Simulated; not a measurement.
# The crystal structure of Ba₂CaCu₂HgO₆

Ba₂CaCu₂HgO₆ (space group P4/mmm, No. 123), with a = 3.859 Å and c = 12.839 Å. This is the relaxed structure, by r²SCAN.

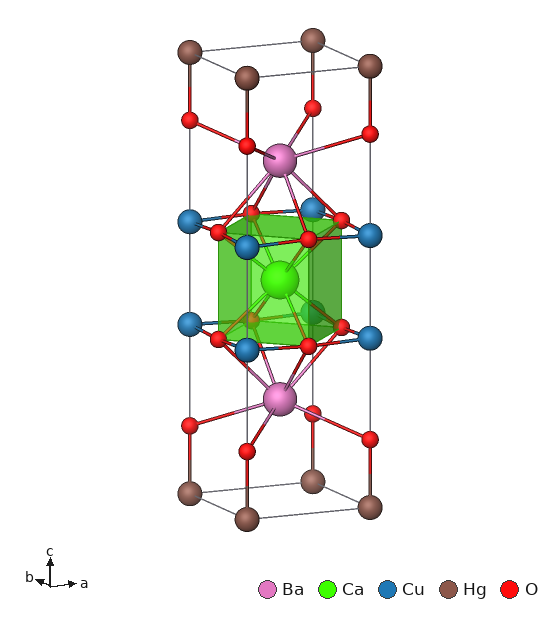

The Ca atoms sit inside the shaded polyhedra. Thin lines mark the conventional cell.

Around each Ba lie eight O, four at 2.72 Å and four at 2.90 Å. Each Ca has eight O neighbours, 2.48 Å away, at the corners of a cube. Each Cu has four O neighbours, 1.93 Å away, in a flat square. Around each Hg lie two O, in a straight line, 1.98 Å away. The CaO₈ cubes share edges with one another. The bonds link all atoms into one three-dimensional net.

With 1 formula unit in a cell of 191.2 Å³ the density is 6.41 g/cm³.

Run time: 1.7 min on 8 threads of Arm Neoverse V1, shared host (cell relaxation, r2SCAN, Ba2CaCu2HgO6, 12 atoms, k-mesh 8×8×4, cutoff 500 eV).
